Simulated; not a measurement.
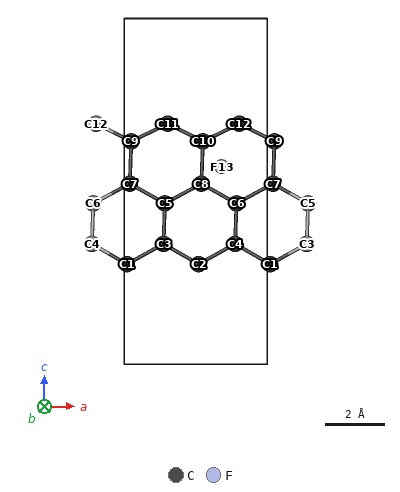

Figure 1. The structure as given in the input (ball-and-stick view of the cell of the calculation, with the vacuum cut short, along the b axis; neighbours outside the cell are drawn fainter; atoms are numbered from 1 in the order of the input). An atom can appear more than once, as a periodic image.

## C12F: geometry relaxation (part 1 of 3)

C12F (slab, 13 atoms in the cell), computed with DFT PBE, scalar-relativistic, plane waves, PAW, PAW set soft_1, no spin polarisation.

The structure derives from a Materials Project entry. The input holds or restrains some coordinates. Forces given for the steps count only the free coordinates. Figures and captions count atoms from 1; the log counts them from 0 in places.

Input file
```yaml
crystal:
  lattice:
    - [4.9326910638, 0.0, 0.0]
    - [-1.2331727659, 8.7858796652, 0.0]
    - [0.0, 0.0, 20.2907138818]
  atoms:
    - { symbol: C, position: [0.0197005045, 0.0788020181, 0.197134513] }
    - { symbol: C, position: [0.5197005045, 0.0788020181, 0.197134513] }
    - { symbol: C, position: [0.2746256306, 0.0985025226, 0.2311704222] }
    - { symbol: C, position: [0.7746256306, 0.0985025226, 0.2311704222] }
    - { symbol: C, position: [0.2844758829, 0.1379035317, 0.2992422405] }
    - { symbol: C, position: [0.7844758829, 0.1379035317, 0.2992422405] }
    - { symbol: C, position: [0.0392966979, 0.1571967124, 0.3324023561] }
    - { symbol: C, position: [0.5392966979, 0.1571967124, 0.3324023561] }
    - { symbol: C, position: [0.0496769462, 0.1987212371, 0.4035397332] }
    - { symbol: C, position: [0.5496769462, 0.1987212371, 0.4035397332] }
    - { symbol: C, position: [0.3040736101, 0.2163107364, 0.4332382751] }
    - { symbol: C, position: [0.8040736101, 0.2163107364, 0.4332382751] }
    - { symbol: F, position: [0.6790736101, 0.7163107364, 0.3612841778] }
basis:
  ecutwfc: 420
kpoints:
  mp_grid: { grid: [6, 3, 1] }
hamiltonian:
  xc: pbe
  pseudopotentials: { kind: paw, paw: { folder: soft_1 } }
scf:
  occupations: { method: gaussian, width: 0.1 }
output:
  forces: true
  eigenvalues: true
  write_density: true
  write_potential: true
  elf: true
  volumetric_format: npy
relax:
  adjacent_minimum: "off"
  f_tol: 0.025
  max_steps: 16
  constraints:
    - { sites: [0, 1, 2, 3, 4, 5, 6, 7, 8, 9, 10, 11] }
    - { sites: [12], fix: xy }
efield:
  axis: 3
  dipole_correction: true
  ramp_width: 0.04
```

Machine: 4 threads of Arm Neoverse N1, 98 GiB of memory available, shared host.

Launch command:
```bash
dft run input.yaml --threads 4 --pin off --max-ram 12288MiB --backend cpu --events-out ev --progress --plain --runs-dir out
```

What the program printed
```
Engine: dft, aarch64-unknown-linux-gnu
Pseudopotentials: kind: paw
Pseudopotential: C, paw, valence charge 4, recommended cutoff 420 eV (normal), [file]
Pseudopotential: F, paw, valence charge 7, recommended cutoff 420 eV (normal), [file]
Functional definition: PBE
  parameter kappa = 0.804
  parameter beta = 0.06672455060314922
  exchange = pbe_x(kappa = kappa, mu = beta*pi^2/3)
  correlation = pbe_c(beta = beta)
Crystal: 13 atoms, lattice volume = 879.360 Å³
Basis set: ecut = 420 eV, 17169 PW (Γ), exchange–correlation on 72×120×288 points (8 copies of the dense FFT grid, shifted against one another)
Bands: 41, of which v1, the nominal top of the filled ones, is band 28 counted from 1 (27 counted from 0)
Symmetry: 1 space group operations
Space group: P1 (ITA 1), of the structure as read, at distance tolerance 9.6e-5 Å
k-points: 10 of 18 (time reversal used)
Non-local potential: C, projectors of the file, l = 0: 2, l = 1: 2, l = 2: 1
Non-local potential: F, projectors of the file, l = 0: 2, l = 1: 2, l = 2: 1
PAW form: soft (Blöchl's): semilocal exchange-correlation on the pseudo side does not see the compensation charge
PAW one-centre angular grid: C, 110 points (default); XC on 64 Gauss nodes
PAW one-centre angular grid: F, 110 points (default); XC on 64 Gauss nodes
Initial wavefunctions: pseudopotential atomic-orbital guess
Functional: x = pbe(κ = 0.804, μ = 0.2195149727645171), c = pbe(β = 0.06672455060314922)
SCF iter   1: F=—  HF=-3810.783932 eV  |F-HF|=—  |Δ(HF+E_count)|=         —  Δρ=4.88e-2  dr2=2.23e1  ethr=3.10e-3  p=0.000 e·Å  D=4.28e-8 V/Å  ΔV_dip=-0.00 eV  dr2_dipole=6.37e-2  V_vac-E_F(+/−)=8.76/8.76 eV  ⟨swp⟩=8.1  Hψ=2120  notcnv=0  defer=25
efield: sawtooth ramp at fractional position 0.7952 (placed from the atoms, in the widest stretch of the axis that holds none; the zero of the levels goes with the place), width 0.0400; the density the first Hamiltonian is built on has a dipole p = 0.000 e·Å; the dipole correction subtracts the counter field D = 4.28e-8 V/Å, which shifts the + side's vacuum level by -0.00 eV against the − side's; the planar-averaged density in the ramp window peaks in size at 2.2e-7 e/Å³
preconditioner: auto → LDOS  [metal: Δε(μ)=0.018 eV  Ē_g=12.890 eV  σ=0.100 eV  W_gap=0.10  n_scr=84 (ndim 8)  ℏωp=8.9 eV  f_vac=0.752  D(μ)=12.57/eV (n_scr^D=68)  β→1.0]
SCF iter   2: F=—  HF=-3886.426839 eV  |F-HF|=—  |Δ(HF+E_count)|=    7.56e1  Δρ=1.69e-1  dr2=4.29e2  ethr=3.10e-3  p=-0.179 e·Å  D=-3.69e-2 V/Å  ΔV_dip=0.75 eV  dr2_dipole=2.63e0  V_vac-E_F(+/−)=7.13/6.38 eV  ⟨swp⟩=7.1  Hψ=1323  notcnv=0  defer=58  recentre
preconditioner: auto → Resta (q_TF=auto, 1.719 Å⁻¹)  ε∞=1.4  [insulator: Δε(μ)=0.935 eV  Ē_g=14.156 eV  σ=0.100 eV  W_gap=1.00  n_scr=84 (ndim 8)  ℏωp=9.1 eV  f_vac=0.775  D(μ)=0.00/eV (n_scr^D=0)  ε∞_Penn≈1.4  vacuum switching on, ρ_ref=1.5e-2 e/Å³  β→0.5]
SCF iter   3: F=—  HF=-3809.253413 eV  |F-HF|=—  |Δ(HF+E_count)|=    7.72e1  Δρ=4.93e-2  dr2=6.46e1  ethr=3.10e-3  p=0.287 e·Å  D=5.91e-2 V/Å  ΔV_dip=-1.20 eV  dr2_dipole=1.35e1  V_vac-E_F(+/−)=7.15/8.35 eV  ⟨swp⟩=3.3  Hψ=932  notcnv=0  defer=77
SCF iter   4: F=—  HF=-3813.015100 eV  |F-HF|=—  |Δ(HF+E_count)|=    3.76e0  Δρ=5.01e-2  dr2=8.87e1  ethr=3.10e-3  p=-0.705 e·Å  D=-1.45e-1 V/Å  ΔV_dip=2.94 eV  dr2_dipole=1.76e1  V_vac-E_F(+/−)=9.14/6.20 eV  ⟨swp⟩=2.8  Hψ=771  notcnv=0  defer=79
SCF iter   5: F=—  HF=-3808.789705 eV  |F-HF|=—  |Δ(HF+E_count)|=    4.23e0  Δρ=4.12e-2  dr2=5.94e1  ethr=3.10e-3  p=-0.496 e·Å  D=-1.02e-1 V/Å  ΔV_dip=2.07 eV  dr2_dipole=1.19e1  V_vac-E_F(+/−)=8.25/6.18 eV  ⟨swp⟩=3.2  Hψ=825  notcnv=0  defer=77
SCF iter   6: F=—  HF=-3804.899428 eV  |F-HF|=—  |Δ(HF+E_count)|=    3.89e0  Δρ=2.71e-2  dr2=2.54e1  ethr=3.10e-3  p=-0.221 e·Å  D=-4.55e-2 V/Å  ΔV_dip=0.92 eV  dr2_dipole=5.99e0  V_vac-E_F(+/−)=7.07/6.15 eV  ⟨swp⟩=3.0  Hψ=666  notcnv=0  defer=77
SCF iter   7: F=—  HF=-3803.858231 eV  |F-HF|=—  |Δ(HF+E_count)|=    1.04e0  Δρ=1.35e-2  dr2=3.83e0  ethr=3.10e-3  p=0.014 e·Å  D=2.87e-3 V/Å  ΔV_dip=-0.06 eV  dr2_dipole=7.89e-2  V_vac-E_F(+/−)=6.78/6.84 eV  ⟨swp⟩=2.0  Hψ=601  notcnv=0  defer=73
SCF iter   8: F=—  HF=-3807.806489 eV  |F-HF|=—  |Δ(HF+E_count)|=    3.95e0  Δρ=1.20e-1  dr2=2.36e2  ethr=3.10e-3  p=0.048 e·Å  D=9.98e-3 V/Å  ΔV_dip=-0.20 eV  dr2_dipole=3.99e-1  V_vac-E_F(+/−)=5.68/5.88 eV  ⟨swp⟩=2.0  Hψ=479  notcnv=0  defer=73  recentre
SCF iter   9: F=—  HF=-3804.392726 eV  |F-HF|=—  |Δ(HF+E_count)|=    3.41e0  Δρ=1.95e-2  dr2=5.61e0  ethr=3.10e-3  p=-0.028 e·Å  D=-5.82e-3 V/Å  ΔV_dip=0.12 eV  dr2_dipole=2.95e-2  V_vac-E_F(+/−)=6.80/6.68 eV  ⟨swp⟩=4.9  Hψ=938  notcnv=0  defer=38
SCF iter  10: F=—  HF=-3804.198329 eV  |F-HF|=—  |Δ(HF+E_count)|=   1.94e-1  Δρ=1.74e-2  dr2=4.88e0  ethr=3.10e-3  p=-0.004 e·Å  D=-8.19e-4 V/Å  ΔV_dip=0.02 eV  dr2_dipole=9.98e-2  V_vac-E_F(+/−)=6.70/6.68 eV  ⟨swp⟩=1.0  Hψ=490  notcnv=0  defer=38
SCF iter  11: F=—  HF=-3804.001631 eV  |F-HF|=—  |Δ(HF+E_count)|=   1.97e-1  Δρ=1.66e-2  dr2=5.23e0  ethr=3.10e-3  p=-0.058 e·Å  D=-1.20e-2 V/Å  ΔV_dip=0.24 eV  dr2_dipole=1.45e-1  V_vac-E_F(+/−)=6.86/6.62 eV  ⟨swp⟩=1.0  Hψ=335  notcnv=0  defer=38
SCF iter  12: F=—  HF=-3803.897486 eV  |F-HF|=—  |Δ(HF+E_count)|=   1.04e-1  Δρ=1.58e-2  dr2=4.28e0  ethr=3.10e-3  p=-0.039 e·Å  D=-8.03e-3 V/Å  ΔV_dip=0.16 eV  dr2_dipole=7.16e-3  V_vac-E_F(+/−)=6.83/6.66 eV  ⟨swp⟩=1.0  Hψ=490  notcnv=0  defer=39
SCF iter  13: F=—  HF=-3803.853368 eV  |F-HF|=—  |Δ(HF+E_count)|=   4.41e-2  Δρ=1.51e-2  dr2=4.10e0  ethr=3.10e-3  p=-0.028 e·Å  D=-5.66e-3 V/Å  ΔV_dip=0.11 eV  dr2_dipole=8.54e-2  V_vac-E_F(+/−)=6.80/6.69 eV  ⟨swp⟩=1.0  Hψ=335  notcnv=0  defer=39
SCF iter  14: F=—  HF=-3803.761439 eV  |F-HF|=—  |Δ(HF+E_count)|=   9.19e-2  Δρ=1.49e-2  dr2=3.90e0  ethr=3.10e-3  p=-0.034 e·Å  D=-7.04e-3 V/Å  ΔV_dip=0.14 eV  dr2_dipole=7.09e-2  V_vac-E_F(+/−)=6.84/6.70 eV  ⟨swp⟩=1.0  Hψ=335  notcnv=0  defer=39
SCF iter  15: F=—  HF=-3803.730959 eV  |F-HF|=—  |Δ(HF+E_count)|=   3.05e-2  Δρ=1.47e-2  dr2=3.84e0  ethr=3.10e-3  p=-0.034 e·Å  D=-7.06e-3 V/Å  ΔV_dip=0.14 eV  dr2_dipole=7.78e-2  V_vac-E_F(+/−)=6.85/6.70 eV  ⟨swp⟩=1.0  Hψ=490  notcnv=0  defer=42
SCF iter  16: F=—  HF=-3803.678673 eV  |F-HF|=—  |Δ(HF+E_count)|=   5.23e-2  Δρ=1.41e-2  dr2=3.52e0  ethr=3.10e-3  p=-0.046 e·Å  D=-9.38e-3 V/Å  ΔV_dip=0.19 eV  dr2_dipole=9.33e-3  V_vac-E_F(+/−)=6.89/6.70 eV  ⟨swp⟩=1.0  Hψ=347  notcnv=0  defer=42
SCF iter  17: F=—  HF=-3803.611616 eV  |F-HF|=—  |Δ(HF+E_count)|=   6.71e-2  Δρ=4.03e-3  dr2=2.98e-1  ethr=3.10e-3  p=-0.046 e·Å  D=-9.45e-3 V/Å  ΔV_dip=0.19 eV  dr2_dipole=4.59e-3  V_vac-E_F(+/−)=6.88/6.68 eV  ⟨swp⟩=1.0  Hψ=347  notcnv=0  defer=42
SCF iter  18: F=—  HF=-3803.713290 eV  |F-HF|=—  |Δ(HF+E_count)|=   1.02e-1  Δρ=3.42e-2  dr2=1.93e1  ethr=5.41e-4  p=-0.046 e·Å  D=-9.56e-3 V/Å  ΔV_dip=0.19 eV  dr2_dipole=2.42e-1  V_vac-E_F(+/−)=6.80/6.60 eV  ⟨swp⟩=1.4  Hψ=501  notcnv=0  defer=60  recentre
SCF iter  19: F=—  HF=-3803.620269 eV  |F-HF|=—  |Δ(HF+E_count)|=   9.30e-2  Δρ=1.09e-2  dr2=2.07e0  ethr=5.41e-4  p=-0.043 e·Å  D=-8.82e-3 V/Å  ΔV_dip=0.18 eV  dr2_dipole=4.27e-2  V_vac-E_F(+/−)=6.89/6.71 eV  ⟨swp⟩=1.3  Hψ=353  notcnv=0  defer=60
SCF iter  20: F=—  HF=-3803.622535 eV  |F-HF|=—  |Δ(HF+E_count)|=   2.27e-3  Δρ=1.18e-2  dr2=2.38e0  ethr=5.41e-4  p=-0.046 e·Å  D=-9.37e-3 V/Å  ΔV_dip=0.19 eV  dr2_dipole=4.45e-2  V_vac-E_F(+/−)=6.89/6.70 eV  ⟨swp⟩=1.0  Hψ=490  notcnv=0  defer=60
SCF iter  21: F=—  HF=-3803.606703 eV  |F-HF|=—  |Δ(HF+E_count)|=   1.58e-2  Δρ=8.87e-3  dr2=1.34e0  ethr=5.41e-4  p=-0.050 e·Å  D=-1.04e-2 V/Å  ΔV_dip=0.21 eV  dr2_dipole=2.41e-2  V_vac-E_F(+/−)=6.86/6.65 eV  ⟨swp⟩=1.0  Hψ=350  notcnv=0  defer=60
SCF iter  22: F=—  HF=-3803.602298 eV  |F-HF|=—  |Δ(HF+E_count)|=   4.41e-3  Δρ=3.08e-3  dr2=9.55e-2  ethr=5.41e-4  p=-0.051 e·Å  D=-1.06e-2 V/Å  ΔV_dip=0.21 eV  dr2_dipole=2.10e-3  V_vac-E_F(+/−)=6.89/6.67 eV  ⟨swp⟩=1.0  Hψ=350  notcnv=0  defer=60
SCF iter  23: F=—  HF=-3803.600964 eV  |F-HF|=—  |Δ(HF+E_count)|=   1.33e-3  Δρ=3.29e-3  dr2=1.52e-1  ethr=1.74e-4  p=-0.049 e·Å  D=-1.01e-2 V/Å  ΔV_dip=0.20 eV  dr2_dipole=1.28e-3  V_vac-E_F(+/−)=6.88/6.68 eV  ⟨swp⟩=1.0  Hψ=445  notcnv=0  defer=60
SCF iter  24: F=—  HF=-3803.600110 eV  |F-HF|=—  |Δ(HF+E_count)|=   8.54e-4  Δρ=1.54e-3  dr2=7.12e-2  ethr=1.74e-4  p=-0.044 e·Å  D=-9.05e-3 V/Å  ΔV_dip=0.18 eV  dr2_dipole=1.72e-2  V_vac-E_F(+/−)=6.86/6.68 eV  ⟨swp⟩=1.0  Hψ=350  notcnv=0  defer=60
SCF iter  25: F=—  HF=-3803.599048 eV  |F-HF|=—  |Δ(HF+E_count)|=   1.06e-3  Δρ=7.41e-4  dr2=2.47e-3  ethr=1.29e-4  p=-0.048 e·Å  D=-9.96e-3 V/Å  ΔV_dip=0.20 eV  dr2_dipole=2.35e-4  V_vac-E_F(+/−)=6.87/6.67 eV  ⟨swp⟩=1.0  Hψ=395  notcnv=0  defer=60
SCF iter  26: F=—  HF=-3803.599094 eV  |F-HF|=—  |Δ(HF+E_count)|=   4.62e-5  Δρ=7.64e-4  dr2=8.05e-3  ethr=4.49e-6  p=-0.049 e·Å  D=-1.02e-2 V/Å  ΔV_dip=0.21 eV  dr2_dipole=5.59e-6  V_vac-E_F(+/−)=6.88/6.67 eV  ⟨swp⟩=1.2  Hψ=352  notcnv=0  defer=60
SCF iter  27: F=—  HF=-3803.599023 eV  |F-HF|=—  |Δ(HF+E_count)|=   7.15e-5  Δρ=9.75e-5  dr2=1.24e-4  ethr=4.49e-6  p=-0.049 e·Å  D=-1.01e-2 V/Å  ΔV_dip=0.20 eV  dr2_dipole=2.76e-7  V_vac-E_F(+/−)=6.88/6.67 eV  ⟨swp⟩=1.0  Hψ=350  notcnv=0  defer=60
SCF iter  28: F=—  HF=-3803.599023 eV  |F-HF|=—  |Δ(HF+E_count)|=   5.74e-8  Δρ=1.39e-4  dr2=3.67e-4  ethr=2.26e-7  p=-0.049 e·Å  D=-1.01e-2 V/Å  ΔV_dip=0.21 eV  dr2_dipole=3.19e-5  V_vac-E_F(+/−)=6.88/6.67 eV  ⟨swp⟩=1.3  Hψ=353  notcnv=0  defer=60
SCF iter  29: F=-3803.599018 eV  HF=-3803.599019 eV  |F-HF|=1.47e-6  |Δ(HF+E_count)|=   3.57e-6  Δρ=1.90e-5  dr2=1.98e-6  ethr=2.84e-8  p=-0.049 e·Å  D=-1.01e-2 V/Å  ΔV_dip=0.20 eV  dr2_dipole=9.37e-8  V_vac-E_F(+/−)=6.88/6.67 eV  ⟨swp⟩=32.5  Hψ=4793  notcnv=0
SCF 1 converged in 29 iterations: F = -3803.599018 eV  dr2 = 1.98e-6
  greatest PAW one-centre occupation: 0.933 electrons in one spin orbital (limit 2), on the F atom at site 12 (counted from 0), in its partial waves of l = 0
relax step   1: F+E_penalty+E_count = -3803.59901751 eV  Δ(F+E_penalty+E_count) = +0.000e0 eV  max|allowed force component| = 4.877e-2 eV/Å  Δτ_max = 0.0000 Å  (29 SCF iters, dr2 threshold 1.56e-5 eV, accepted)
Initial density: handed on by an earlier stage of this run
Initial wavefunctions: those handed on with the density
iter 1 solved again at ethr=2.03e-4 eV; its pass at ethr=3.10e-3 eV (dr2=1.12e-1 eV) is discarded
```

Timing: the PBE relaxation behind this (13 atoms in its input) took 3.4 min on 4 threads of Arm Neoverse N1. The machine was shared with other jobs. The program was a development build.
